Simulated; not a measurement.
Run report: Ca$_{4}$Al$_{6}$O$_{13}$, field-gradient calculation (part 1 of 2)

- system: Ca$_{4}$Al$_{6}$O$_{13}$ (I-43m, 23 atoms in the cell)
- method: DFT, r2SCAN, plane-wave PAW, default files, scalar-relativistic, no spin polarisation

It belongs to a series of runs on one base structure; here: functional r2SCAN at the relaxed positions. Figures and captions count atoms from 1; the log counts them from 0 in places.

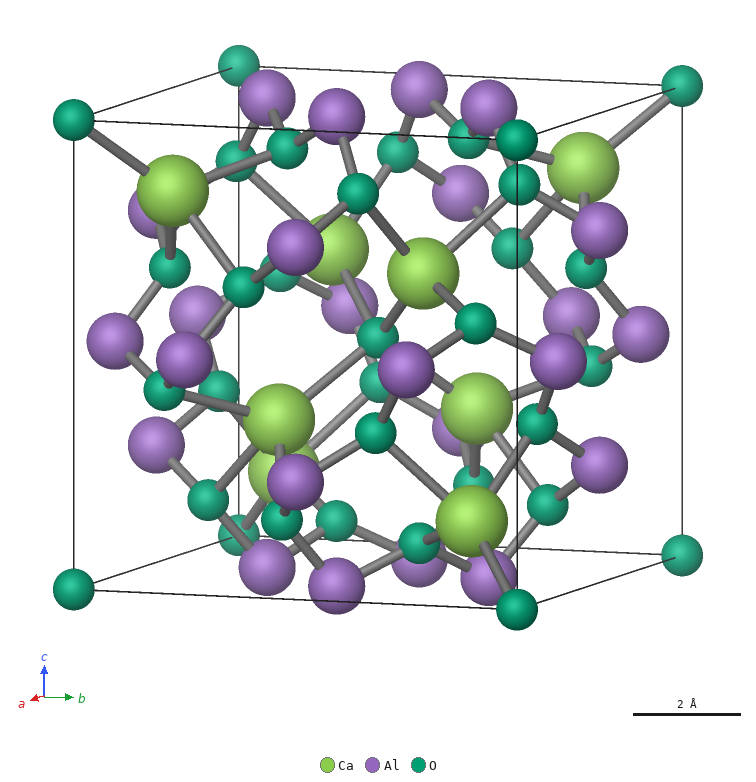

*The input geometry (ball-and-stick view of the cell 2 times as large as that of the calculation, set on its symmetry axes, seen slightly off an axis).*

**Input**
```yaml
crystal:
  lattice:
    - [-4.43, 4.43, 4.43]
    - [4.43, -4.43, 4.43]
    - [4.43, 4.43, -4.43]
  atoms:
    - { symbol: Ca, position: [0.3254009252, 0.3254009252, 0.3254009252] }
    - { symbol: Ca, position: [0.6745990748, 0.0, 0.0] }
    - { symbol: Ca, position: [0.0, 0.0, 0.6745990748] }
    - { symbol: Ca, position: [0.0, 0.6745990748, 0.0] }
    - { symbol: Al, position: [0.5, 0.25, 0.75] }
    - { symbol: Al, position: [0.75, 0.5, 0.25] }
    - { symbol: Al, position: [0.5, 0.75, 0.25] }
    - { symbol: Al, position: [0.25, 0.5, 0.75] }
    - { symbol: Al, position: [0.25, 0.75, 0.5] }
    - { symbol: Al, position: [0.75, 0.25, 0.5] }
    - { symbol: O, position: [0.0, 0.0, 0.0] }
    - { symbol: O, position: [0.4369375641, 0.4369375641, 0.7020535644] }
    - { symbol: O, position: [0.5630624359, 0.2651160003, 0.0] }
    - { symbol: O, position: [0.7348839997, 0.7348839997, 0.2979464356] }
    - { symbol: O, position: [0.2651160003, 0.5630624359, 0.0] }
    - { symbol: O, position: [0.7020535644, 0.4369375641, 0.4369375641] }
    - { symbol: O, position: [0.0, 0.5630624359, 0.2651160003] }
    - { symbol: O, position: [0.2979464356, 0.7348839997, 0.7348839997] }
    - { symbol: O, position: [0.0, 0.2651160003, 0.5630624359] }
    - { symbol: O, position: [0.5630624359, 0.0, 0.2651160003] }
    - { symbol: O, position: [0.4369375641, 0.7020535644, 0.4369375641] }
    - { symbol: O, position: [0.2651160003, 0.0, 0.5630624359] }
    - { symbol: O, position: [0.7348839997, 0.2979464356, 0.7348839997] }
kpoints:
  mp_grid: { grid: [4, 4, 4] }
scf:
  occupations: { method: fermi_dirac, width: 0.01 }
hamiltonian:
  xc: r2scan
  pseudopotentials: { kind: paw }
output:
  forces: true
  stress: true
  populations: true
  efg:
    quadrupole_moments_barn: { Ca: -0.0408, Al: 0.1466, O: -0.02558 }
    contact_densities: true
```

Machine: 4 threads of Arm Neoverse N1, 54 GiB of memory available, shared host.

Launched with:
```bash
dft run input.yaml --threads 4 --pin off --max-ram 8192MiB --backend cpu --events-out ev --progress --plain --runs-dir out
```

**Output**
```
Engine: dft, aarch64-unknown-linux-gnu
Pseudopotentials: kind: paw
Pseudopotential: Ca, paw, valence charge 10, recommended cutoff 500 eV (meta_gga), Ca.paw
Pseudopotential: Al, paw, valence charge 3, recommended cutoff 500 eV (meta_gga), Al.paw
Pseudopotential: O, paw, valence charge 6, recommended cutoff 500 eV (meta_gga), O.paw
Functional definition: r2SCAN
  parameter k0 = 0.174
  parameter k1 = 0.065
  parameter a1 = 4.9479
  exchange = r2scan_x(k0 = k0, k1 = k1, a1 = a1)
  correlation = r2scan_c
Crystal: 23 atoms, lattice volume = 347.753 Å³
Basis set: ecut = 500 eV, 8781 PW (Γ), exchange–correlation on 240×240×240 points (64 copies of the dense FFT grid, shifted against one another)
Bands: 91, of which v1, the nominal top of the filled ones, is band 68 counted from 1 (67 counted from 0)
Symmetry: 24 space group operations
Space group: I-43m (ITA 217), of the structure as read, at distance tolerance 7.0e-5 Å
k-points: 8 of 64 (time reversal used)
Non-local potential: Ca, projectors of the file, l = 0: 3, l = 1: 2, l = 2: 2
Non-local potential: Al, projectors of the file, l = 0: 2, l = 1: 2, l = 2: 1
Non-local potential: O, projectors of the file, l = 0: 2, l = 1: 2, l = 2: 1
PAW form: soft (Blöchl's): semilocal exchange-correlation on the pseudo side does not see the compensation charge
PAW frozen core: Ca, regenerated for the run's functional (the file was generated under x = pbe(κ = 0.804, μ = 0.2195149727645171), c = pbe(β = 0.06672455060314922))
PAW frozen core: Al, regenerated for the run's functional (the file was generated under x = pbe(κ = 0.804, μ = 0.2195149727645171), c = pbe(β = 0.06672455060314922))
PAW frozen core: O, regenerated for the run's functional (the file was generated under x = pbe(κ = 0.804, μ = 0.2195149727645171), c = pbe(β = 0.06672455060314922))
PAW one-centre angular grid: Ca, 302 points (default); XC on 160 Gauss nodes
PAW one-centre angular grid: Al, 302 points (default); XC on 160 Gauss nodes
PAW one-centre angular grid: O, 302 points (default); XC on 160 Gauss nodes
Initial density: superposition of atomic densities (neutral atoms: chi_scale 0, normalization atom), corrected by the library's trained network
Initial wavefunctions: pseudopotential atomic-orbital guess
Functional: x = r2scan, c = r2scan; τ floored in thin density (d = 2e-4 eV/Å³)
SCF iter   1: F=—  HF=-17957.944098 eV  |F-HF|=—  |Δ(HF+E_count)|=         —  Δρ=8.95e-3  dr2=3.55e-1  dr2_τ=1.12e0  ethr=1.77e-3  ⟨swp⟩=7.4  Hψ=3425  notcnv=0  defer=69
preconditioner: auto → Resta (q_TF=auto, 2.333 Å⁻¹)  ε∞=3.1  [insulator: Δε(μ)=4.061 eV  Ē_g=15.697 eV  σ=0.010 eV  W_gap=1.00  n_scr=78 (ndim 8)  ℏωp=22.5 eV  f_vac=0.087  D(μ)=0.00/eV (n_scr^D=0)  ε∞_Penn≈3.1]
SCF iter   2: F=—  HF=-17958.599954 eV  |F-HF|=—  |Δ(HF+E_count)|=   6.56e-1  Δρ=5.32e-3  dr2=5.60e-2  dr2_τ=1.39e-2  ethr=2.61e-4  ⟨swp⟩=3.0  Hψ=1348  notcnv=0  defer=134
SCF iter   3: F=—  HF=-17958.592585 eV  |F-HF|=—  |Δ(HF+E_count)|=   7.37e-3  Δρ=2.41e-3  dr2=1.70e-2  dr2_τ=1.63e-3  ethr=4.12e-5  ⟨swp⟩=2.0  Hψ=964  notcnv=0  defer=134
SCF iter   4: F=—  HF=-17958.589587 eV  |F-HF|=—  |Δ(HF+E_count)|=   3.00e-3  Δρ=8.30e-4  dr2=2.14e-3  dr2_τ=4.17e-4  ethr=1.25e-5  ⟨swp⟩=2.9  Hψ=1239  notcnv=0  defer=134
SCF iter   5: F=—  HF=-17958.589390 eV  |F-HF|=—  |Δ(HF+E_count)|=   1.97e-4  Δρ=2.09e-4  dr2=1.36e-4  dr2_τ=1.47e-5  ethr=1.58e-6  ⟨swp⟩=2.0  Hψ=962  notcnv=0  defer=134
SCF iter   6: F=—  HF=-17958.589460 eV  |F-HF|=—  |Δ(HF+E_count)|=   7.02e-5  Δρ=6.03e-5  dr2=1.59e-5  dr2_τ=9.68e-7  ethr=9.99e-8  ⟨swp⟩=2.0  Hψ=914  notcnv=0  defer=134
SCF iter   7: F=—  HF=-17958.589899 eV  |F-HF|=—  |Δ(HF+E_count)|=   4.39e-4  Δρ=2.01e-5  dr2=1.93e-6  dr2_τ=6.99e-8  ethr=1.17e-8  ⟨swp⟩=2.0  Hψ=1106  notcnv=0  defer=134
SCF iter   8: F=-17958.589899 eV  HF=-17958.589899 eV  |F-HF|=9.67e-9  |Δ(HF+E_count)|=   7.86e-8  Δρ=2.29e-6  dr2=2.77e-8  dr2_τ=1.23e-9  ethr=7.35e-11  ⟨swp⟩=11.5  Hψ=4209  notcnv=0
SCF 1 converged in 8 iterations: F = -17958.589899 eV  dr2 = 2.77e-8
  greatest PAW one-centre occupation: 0.994 electrons in one spin orbital (limit 2), on the Ca atom at site 1 (counted from 0), in its partial waves of l = 0
```

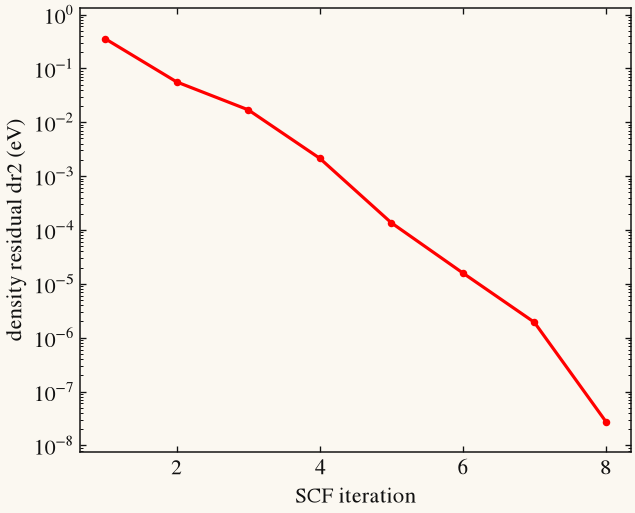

*Convergence of the self-consistent field: density residual dr2 against the SCF iteration.*

The residual falls at every step.

```
SCF converged after 8 iterations
Free energy (F): -17958.589899 eV
Harris-Foulkes:  -17958.589899 eV  (|F-HF|=9.67e-9)
Internal energy: -17958.589899 eV  (E = F + TS)
E sigma→0 (E₀):  -17958.589899 eV
Fermi energy:    5.300276 eV
--- Per-component energies (eV) ---
  E_band       = -973.649863
  E_kinetic    = 3568.480317
  E_local      = -8760.224686  (includes V_loc(G=0)·N_el)
  E_nonlocal   = 922.920240
  E_hartree    = 3128.091288
  E_xc         = -1733.927394
  E_vxc        = -2359.990489  (∫ρ·V_xc dr)
  E_paw        = -8378.050003  (= ΣΔE_a)
  E_vpaw       = -750.744873  (= ΣTr[D̂ρ^β])
  E_aug_tail   = 0.013904  (compensation charges beyond the density's cutoff)
  E_vtau       = 149.705746  (kinetic-family band-sum trace: ∫τ·v_τ [+ j·A + Jᵃ·Aᵃ] dr)
  E_ewald      = -6704.235024
  E_core_change = -1.658541  (= ΣΔE_core)
  E_smearing   = -0.000000  (= −TS)
  E_closure    = 0.000000  (closes the sum)
  Σ components = -17958.589899   (vs F -17958.589899, Δ=0.00e0)
--- Forces (eV/Å), atoms counted from 1 ---
  atom   1  Ca     0.00781631     0.00781631     0.00781631
  atom   2  Ca     0.00781631    -0.00781631    -0.00781631
  atom   3  Ca    -0.00781631    -0.00781631     0.00781631
  atom   4  Ca    -0.00781631     0.00781631    -0.00781631
  atom   5  Al    -0.00000000    -0.00000000     0.00000000
  atom   6  Al    -0.00000000    -0.00000000     0.00000000
  atom   7  Al    -0.00000000     0.00000000    -0.00000000
  atom   8  Al     0.00000000    -0.00000000    -0.00000000
  atom   9  Al    -0.00000000    -0.00000000    -0.00000000
  atom  10  Al     0.00000000    -0.00000000     0.00000000
  atom  11  O     -0.00000000    -0.00000000    -0.00000000
  atom  12  O      0.06966736     0.06966736    -0.24393417
  atom  13  O      0.06966736    -0.06966736     0.24393417
  atom  14  O     -0.06966736    -0.06966736    -0.24393417
  atom  15  O     -0.06966736     0.06966736     0.24393417
  atom  16  O     -0.24393417     0.06966736     0.06966736
  atom  17  O      0.24393417     0.06966736    -0.06966736
  atom  18  O     -0.24393417    -0.06966736    -0.06966736
  atom  19  O      0.24393417    -0.06966736     0.06966736
  atom  20  O      0.06966736     0.24393417    -0.06966736
  atom  21  O      0.06966736    -0.24393417     0.06966736
  atom  22  O     -0.06966736     0.24393417     0.06966736
  atom  23  O     -0.06966736    -0.24393417    -0.06966736
  max |Σ_I F_I| component: 8.33e-17 eV/Å
--- Stress (GPa, compression-positive) ---
       -5.929773       0.000000       0.000000
        0.000000      -5.929773       0.000000
        0.000000       0.000000      -5.929773
  P = ⅓ Tr σ = -5.9298 GPa (-59.298 kbar)
```

The run behind this (23 atoms in its input) took 35 s on 4 threads of Arm Neoverse N1. The machine was shared with other jobs. The program was a development build.
